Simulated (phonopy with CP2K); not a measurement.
# Atomic motion in the optical modes of BiClO

BiClO, tetragonal, space group P4/nmm (No. 129). Drawn are three of the zone-centre modes. The arrows give direction and relative size of each atom's displacement. Modes computed with LDA in CP2K and phonopy from the forces in 1 × 1 × 1 supercells with displaced atoms (6 × 6 × 4 k-points for the unit cell).

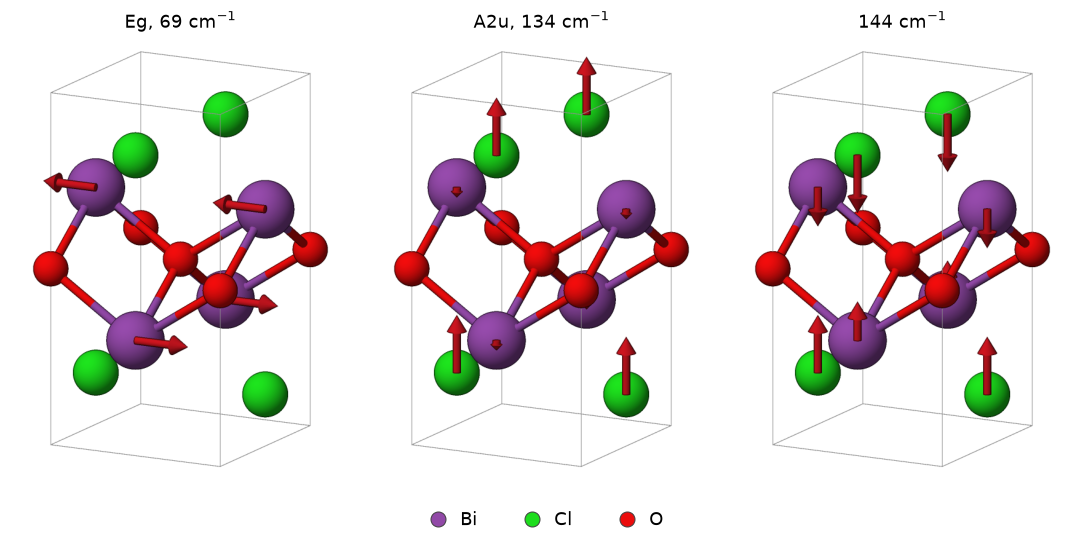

- The Eg mode at 69 cm⁻¹ is twofold, so the motion can also point elsewhere; in it Bi has 100 % of the kinetic energy.
- The A2u mode at 134 cm⁻¹: Cl has 84 % of the kinetic energy.
- The mode at 144 cm⁻¹: the O atoms stay at rest and the Bi atoms and the Cl atoms move.

Measured cost: 1.8 min on 4 threads of Arm Neoverse V1, shared host (CP2K, forces on displaced supercells, LDA, BiClO, 6 atoms, k-mesh 6×6×4, basis DZVP-MOLOPT-SR-GTH, supercell 1×1×1).
